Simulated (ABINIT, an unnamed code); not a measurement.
# CsH (Fm-3m): the gap against temperature, part 2 of 5

Wanted: the electron-phonon correction to the gap of CsH (Fm-3m).

ABINIT 10.8.3; DFT LDA, scalar-relativistic, plane waves, PseudoDojo norm-conserving pseudopotentials.

So far, gap on the k-mesh (eV): step 4 (the gap at rest) 1.75. The relaxed cell has a = 6.095 Å (conventional setting).

The database entry behind the starting cell differs from later determinations by our own check (0.1 to 0.3 % short, probably kX units), so it need not match the best structure at ambient conditions.

## Step 7: Interpolated phonon bands

anaddb transforms the dynamical matrices to force constants, with the dipole-dipole part treated apart, and back along the path; points of the mesh come back as solved, but for the sum rule and, in polar crystals, the LO-TO term at Γ; the rest is interpolation.

anaddb.abi

```
ddb_filepath "all_DDB"
output_file "anaddb.abo"
outdata_prefix "anaddb"
ifcflag 1
ngqpt 2 2 2
nqshft 1
q1shft 0.0 0.0 0.0
asr 1
chneut 1
dipdip 1
dipquad 0
quadquad 0
enunit 0
eivec 0
nph1l 62
qph1l 
    0.0 5.0d-06 5.0d-06 1.0
    0.0 0.05 0.05 1.0
    0.0 0.1 0.1 1.0
    0.0 0.15 0.15 1.0
    0.0 0.2 0.2 1.0
    0.0 0.25 0.25 1.0
    0.0 0.3 0.3 1.0
    0.0 0.35 0.35 1.0
    0.0 0.4 0.4 1.0
    0.0 0.45 0.45 1.0
    0.0 0.5 0.5 1.0
    0.0 0.5125 0.4875 1.0
    0.0 0.525 0.475 1.0
    0.0 0.5375 0.4625 1.0
    0.0 0.55 0.45 1.0
    0.0 0.5625 0.4375 1.0
    0.0 0.575 0.425 1.0
    0.0 0.5875 0.4125 1.0
    0.0 0.6 0.4 1.0
    0.0 0.6125 0.3875 1.0
    0.0 0.625 0.375 1.0
    -0.375 0.375 0.0 1.0
    -0.3375 0.3375 0.0 1.0
    -0.3 0.3 0.0 1.0
    -0.2625 0.2625 0.0 1.0
    -0.225 0.225 0.0 1.0
    -0.1875 0.1875 0.0 1.0
    -0.15 0.15 0.0 1.0
    -0.1125 0.1125 0.0 1.0
    -0.075 0.075 0.0 1.0
    -0.0375 0.0375 0.0 1.0
    0.0 5.0d-06 0.0 1.0
    0.0 0.05 0.0 1.0
    0.0 0.1 0.0 1.0
    0.0 0.15 0.0 1.0
    0.0 0.2 0.0 1.0
    0.0 0.25 0.0 1.0
    0.0 0.3 0.0 1.0
    0.0 0.35 0.0 1.0
    0.0 0.4 0.0 1.0
    0.0 0.45 0.0 1.0
    0.0 0.5 0.0 1.0
    -0.025 0.5 0.025 1.0
    -0.05 0.5 0.05 1.0
    -0.075 0.5 0.075 1.0
    -0.1 0.5 0.1 1.0
    -0.125 0.5 0.125 1.0
    -0.15 0.5 0.15 1.0
    -0.175 0.5 0.175 1.0
    -0.2 0.5 0.2 1.0
    -0.225 0.5 0.225 1.0
    -0.25 0.5 0.25 1.0
    -0.225 0.5 0.275 1.0
    -0.2 0.5 0.3 1.0
    -0.175 0.5 0.325 1.0
    -0.15 0.5 0.35 1.0
    -0.125 0.5 0.375 1.0
    -0.1 0.5 0.4 1.0
    -0.075 0.5 0.425 1.0
    -0.05 0.5 0.45 1.0
    -0.025 0.5 0.475 1.0
    0.0 0.5 0.5 1.0
```

mrgddb.in

```
all_DDB
merged
3
dfpt_gammao_DS2_DDB
dfpt_qo_DS1_DDB
dfpt_qo_DS2_DDB
```

The run is started by

```
> mrgddb < mrgddb.in > mrgddb.log
> OMP_NUM_THREADS=1 anaddb anaddb.abi > anaddb.log
```

anaddb.abo, the main output file:

```text
[banners, grids, parts of the stress and lines that vanish by symmetry left out]
-outvars_anaddb: echo values of input variables ----------------------

 Flags :
[...]
Dielectric Tensor and Effective Charges
[...]
Effective charge tensors after
[...]
Phonon wavevector (reduced coordinates) :  0.00000  0.00001  0.00001
 Phonon energies in Hartree :
[...]
Phonon frequencies in cm-1    :
-  0.000000E+00  0.000000E+00  0.000000E+00  4.521938E+02  4.521938E+02
-  7.236539E+02
[...]
Phonon wavevector (reduced coordinates) :  0.00000  0.05000  0.05000
 Phonon energies in Hartree :
[...]
Phonon frequencies in cm-1    :
-  6.749178E+00  6.749178E+00  1.508642E+01  4.575297E+02  4.575297E+02
-  7.224765E+02
[...]
Phonon wavevector (reduced coordinates) :  0.00000  0.10000  0.10000
 Phonon energies in Hartree :
[...]
Phonon frequencies in cm-1    :
-  1.276769E+01  1.276769E+01  2.906197E+01  4.713527E+02  4.713527E+02
-  7.181571E+02
[...]
Phonon wavevector (reduced coordinates) :  0.00000  0.15000  0.15000
 Phonon energies in Hartree :
[...]
Phonon frequencies in cm-1    :
-  1.768528E+01  1.768528E+01  4.105305E+01  4.883294E+02  4.883294E+02
-  7.086977E+02
[...]
Phonon wavevector (reduced coordinates) :  0.00000  0.20000  0.20000
 Phonon energies in Hartree :
[...]
Phonon frequencies in cm-1    :
-  2.148410E+01  2.148410E+01  5.052434E+01  5.025444E+02  5.025444E+02
-  6.918280E+02
  Phonon wavevector (reduced coordinates) :  0.00000  0.25000  0.25000
 Phonon energies in Hartree :
[...]
Phonon frequencies in cm-1    :
-  2.428111E+01  2.428111E+01  5.722598E+01  5.096611E+02  5.096611E+02
-  6.661788E+02
  Phonon wavevector (reduced coordinates) :  0.00000  0.30000  0.30000
 Phonon energies in Hartree :
[...]
Phonon frequencies in cm-1    :
-  2.617605E+01  2.617605E+01  6.108066E+01  5.080470E+02  5.080470E+02
-  6.323641E+02
  Phonon wavevector (reduced coordinates) :  0.00000  0.35000  0.35000
 Phonon energies in Hartree :
[...]
Phonon frequencies in cm-1    :
-  2.723779E+01  2.723779E+01  6.215160E+01  4.990437E+02  4.990437E+02
-  5.937420E+02
  Phonon wavevector (reduced coordinates) :  0.00000  0.40000  0.40000
 Phonon energies in Hartree :
[...]
Phonon frequencies in cm-1    :
-  2.759188E+01  2.759188E+01  6.085813E+01  4.865549E+02  4.865549E+02
-  5.565908E+02
  Phonon wavevector (reduced coordinates) :  0.00000  0.45000  0.45000
 Phonon energies in Hartree :
[...]
Phonon frequencies in cm-1    :
-  2.752497E+01  2.752497E+01  5.849193E+01  4.758702E+02  4.758702E+02
-  5.291559E+02
  Phonon wavevector (reduced coordinates) :  0.00000  0.50000  0.50000
 Phonon energies in Hartree :
[...]
Phonon frequencies in cm-1    :
-  2.743459E+01  2.743459E+01  5.726981E+01  4.716765E+02  4.716765E+02
-  5.189680E+02
  Phonon wavevector (reduced coordinates) :  0.00000  0.51250  0.48750
 Phonon energies in Hartree :
[...]
Phonon frequencies in cm-1    :
-  2.758601E+01  2.788576E+01  5.719982E+01  4.720431E+02  4.727766E+02
-  5.192930E+02
  Phonon wavevector (reduced coordinates) :  0.00000  0.52500  0.47500
 Phonon energies in Hartree :
[...]
Phonon frequencies in cm-1    :
-  2.802893E+01  2.917153E+01  5.699067E+01  4.731320E+02  4.760419E+02
-  5.202592E+02
  Phonon wavevector (reduced coordinates) :  0.00000  0.53750  0.46250
 Phonon energies in Hartree :
[...]
Phonon frequencies in cm-1    :
-  2.873161E+01  3.111955E+01  5.664491E+01  4.749107E+02  4.813698E+02
-  5.218413E+02
[...]
-  4.180448E+01  4.180448E+01  6.408378E+01  5.672318E+02  5.672318E+02
-  7.396424E+02
  Phonon wavevector (reduced coordinates) : -0.02500  0.50000  0.02500
 Phonon energies in Hartree :
[...]
Phonon frequencies in cm-1    :
-  4.176597E+01  4.200499E+01  6.384977E+01  5.655628E+02  5.666431E+02
-  7.357944E+02
  Phonon wavevector (reduced coordinates) : -0.05000  0.50000  0.05000
 Phonon energies in Hartree :
[...]
Phonon frequencies in cm-1    :
-  4.166516E+01  4.255782E+01  6.315296E+01  5.607423E+02  5.648722E+02
-  7.245196E+02
  Phonon wavevector (reduced coordinates) : -0.07500  0.50000  0.07500
 Phonon energies in Hartree :
[...]
Phonon frequencies in cm-1    :
-  4.154421E+01  4.333206E+01  6.200925E+01  5.533262E+02  5.619307E+02
-  7.066061E+02
  Phonon wavevector (reduced coordinates) : -0.10000  0.50000  0.10000
 Phonon energies in Hartree :
[...]
Phonon frequencies in cm-1    :
-  4.146723E+01  4.415357E+01  6.044698E+01  5.442272E+02  5.579103E+02
-  6.833055E+02
  Phonon wavevector (reduced coordinates) : -0.12500  0.50000  0.12500
 Phonon energies in Hartree :
[...]
Phonon frequencies in cm-1    :
-  4.151295E+01  4.485317E+01  5.851199E+01  5.346839E+02  5.530506E+02
-  6.562510E+02
  Phonon wavevector (reduced coordinates) : -0.15000  0.50000  0.15000
 Phonon energies in Hartree :
[...]
Phonon frequencies in cm-1    :
[...]
Phonon wavevector (reduced coordinates) : -0.02500  0.50000  0.47500
 Phonon energies in Hartree :
[...]
Phonon frequencies in cm-1    :
-  2.778430E+01  2.827441E+01  5.712993E+01  4.730240E+02  4.732436E+02
-  5.196121E+02
  Phonon wavevector (reduced coordinates) :  0.00000  0.50000  0.50000
 Phonon energies in Hartree :
[...]
Phonon frequencies in cm-1    :
-  2.743459E+01  2.743459E+01  5.726981E+01  4.716765E+02  4.716765E+02
-  5.189680E+02
-
```

Numbers from this step:

```
lowest frequency on the path : 0 cm⁻¹
```

Anaddb, dipole-dipole term. The phonon branches at the labelled points (cm⁻¹):

```tsv
point	branch 1	branch 2	branch 3	branch 4	branch 5	branch 6
Γ	0	0	0	452	452	724
X	27	27	57	472	472	519
U	37	49	51	500	545	559
jump to K	37	49	51	500	545	559
Γ	0	0	0	452	452	724
L	42	42	64	567	567	740
W	45	45	48	532	534	534
X	27	27	57	472	472	519
```

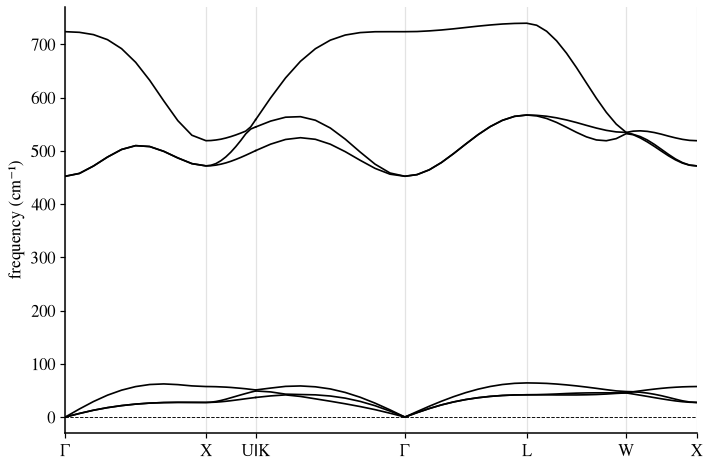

Phonon branches along the path.

All branches are real along the path.

## Step 8: Sums over the zone

Sums over the zone need many more wavevectors than were solved, so the interpolation is sampled on a dense mesh.

anaddb.abi

```
ddb_filepath "all_DDB"
output_file "anaddb.abo"
outdata_prefix "anaddb"
ifcflag 1
ngqpt 2 2 2
nqshft 1
q1shft 0.0 0.0 0.0
asr 1
chneut 1
dipdip 1
dipquad 0
quadquad 0
prtdos 2
ng2qpt 13 13 13
dosdeltae 4.5563e-06
ntemper 11
temperinc 100.0
tempermin 0.0
```

The run is started by

```
> OMP_NUM_THREADS=1 anaddb anaddb.abi > anaddb.log
```

anaddb.abo, the main output file:

```text
-outvars_anaddb: echo values of input variables ----------------------

 Flags :
     ifcflag         1
 Miscellaneous information :
         asr         1
 Interatomic Force Constants Inputs :
      dipdip         1
     dipquad         0
    quadquad         0
      ifcana         0
      ifcout         0
 Description of grid 1 :
        brav         1
       ngqpt         2         2         2
      nqshft         1
      q1shft
                     0.00000000E+00  0.00000000E+00  0.00000000E+00
 Phonon DOS information :
   dosdeltae  4.55630000E-06
    dossmear  4.55633525E-06
 Description of grid 2 (Fourier interp. or BZ sampling):
      ng2qpt        13        13        13
      ngrids         4
      q2shft         0.00000000E+00  0.00000000E+00  0.00000000E+00

================================================================================

 read the DDB information and perform some checks

  ==== Info on the Cryst% object ====
 Real(R)+Recip(G) space primitive vectors, cartesian coordinates (Bohr,Bohr^-1):
 R(1)= -5.7588255  0.0000000  5.7588255  G(1)= -0.0868233 -0.0868233  0.0868233
 R(2)=  0.0000000  5.7588255  5.7588255  G(2)=  0.0868233  0.0868233  0.0868233
 R(3)= -5.7588255  5.7588255  0.0000000  G(3)= -0.0868233  0.0868233 -0.0868233
 Unit cell volume ucvol=  3.8197220E+02 bohr^3
 Angles (23,13,12)=  6.00000000E+01  6.00000000E+01  6.00000000E+01 degrees
 Time-reversal symmetry is present
 Reduced atomic positions [iatom, xred, symbol]:
    1)    0.0000000  0.0000000  0.0000000  Cs
    2)    0.5000000  0.5000000  0.5000000   H

 DDB file with 3 blocks has been read.

================================================================================

 Dielectric Tensor and Effective Charges

 anaddb : Zero the imaginary part of the Dynamical Matrix at Gamma,
   and impose the ASR on the effective charges

 The violation of the charge neutrality conditions
 by the effective charges is as follows :
    atom        electric field
 displacement     direction
       1               1       -0.004141        0.000000
       1               2        0.000000        0.000000
       1               3       -0.000000        0.000000
       2               1        0.000000        0.000000
       2               2       -0.004141        0.000000
       2               3       -0.000000        0.000000
       3               1       -0.000000        0.000000
       3               2        0.000000        0.000000
       3               3       -0.004141        0.000000

 Effective charge tensors after
 imposition of the charge neutrality (if requested by user),
 and eventual restriction to some part :
   atom    displacement
         1         1    1.156925E+00    2.688894E-17   -2.720099E-17
         1         2    2.688894E-17    1.156925E+00   -2.657688E-17
         1         3   -2.688894E-17    2.688894E-17    1.156925E+00
         2         1   -1.156925E+00   -2.688894E-17    2.720099E-17
         2         2   -2.688894E-17   -1.156925E+00    2.657688E-17
         2         3    2.688894E-17   -2.688894E-17   -1.156925E+00
 Now, the imaginary part of the dynamical matrix is zeroed

================================================================================

 Calculation of the interatomic forces

       Homogeneous q point set in the B.Z.
 Grid q points  :        8
  1)   0.00000000E+00  0.00000000E+00  0.00000000E+00
  2)   5.00000000E-01  0.00000000E+00  0.00000000E+00
  3)   0.00000000E+00  5.00000000E-01  0.00000000E+00
  4)   5.00000000E-01  5.00000000E-01  0.00000000E+00
  5)   0.00000000E+00  0.00000000E+00  5.00000000E-01
  6)   5.00000000E-01  0.00000000E+00  5.00000000E-01
  7)   0.00000000E+00  5.00000000E-01  5.00000000E-01
  8)   5.00000000E-01  5.00000000E-01  5.00000000E-01

 The interatomic forces have been obtained

================================================================================

 Calculation of phonon density of states

 Average speed of sound partial sums:     0.7484624437E-03 (at units)
-                                   =           1.6374 [km/s]

 Debye frequency from partial sums:     0.4020774838E-03 (Ha)
-                                 =     0.2645542755E+01 (THz)
-Debye temperature from partial sums:     0.1269660274E+03 (K)

 Average speed of sound:     0.9104296421E-03 (at units)
-                      =           1.9917 [km/s]

 Debye frequency from DOS:     0.4890870114E-03 (Ha)
-                        =     0.3218037945E+01 (THz)
-Debye temperature from DOS:     0.1544414632E+03 (K)

-
```

Numbers from this step:

| Quantity | Value |
| --- | --- |
| share of modes beyond 3i cm⁻¹ on the dense interpolated mesh | 0 |
| zero-point energy per atom | 56.8 meV |
| heat capacity at 300 K | 19.41 J/(mol atoms K) |
| vibrational entropy at 300 K | 35.82 J/(mol atoms K) |

The phonon density of states has structure finer than the step of the table below, so its rows give means over 50 cm⁻¹, whole bins alone (the curve runs from -30 to 770 cm⁻¹). Peaks (cm⁻¹: height): 40.0: 0.149, 60.0: 0.0860, 520.0: 0.0406.

Tetrahedra. Phonon density of states against wavenumber; means over each step:

```tsv
wavenumber (cm⁻¹)	phonon density of states (1/cm⁻¹/cell)
0	0.00240
50	0.0574
100	0
150	0
200	0
250	0
300	0
350	0
400	0
450	4.6e-4
500	0.0195
550	0.0229
600	0.00405
650	0.00496
700	0.00731
```

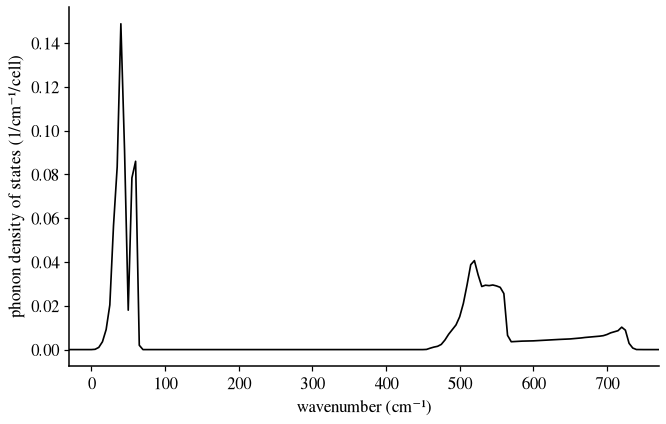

Phonon density of states, plotted against wavenumber.

Harmonic thermodynamic functions per atom, summed over the density of states scaled to three modes an atom; melting is ignored. Thermodynamic functions:

```tsv
T (K)	F_vib (meV/atom)	S (J/mol-atom/K)	C_V (J/mol-atom/K)
0	56.8	0	0
50	54.42	10.95	10.9
100	46.45	19.02	12.33
200	21.42	28.62	16.08
300	-12.11	35.82	19.41
400	-52.38	41.7	21.35
500	-98.21	46.6	22.48
600	-148.7	50.76	23.16
700	-203.2	54.37	23.6
800	-261.3	57.54	23.9
900	-322.4	60.37	24.11
1000	-386.3	62.91	24.26
```

At 300 K the heat capacity has reached 78 % of the Dulong-Petit value.

(Part 2 of 5 ends here.)

[Host names and launcher messages were left out of these logs when they were recorded.]

[Logs are printed without paths, hosts, clocks, repeated set-up lines and the standing remarks that a program may print on its own settings, such as how far it seeks lower states.]

[Hosts, paths, dates, database ids (printed as entryN), source tags and the programs' standing remarks are cut or masked in the printed files.]
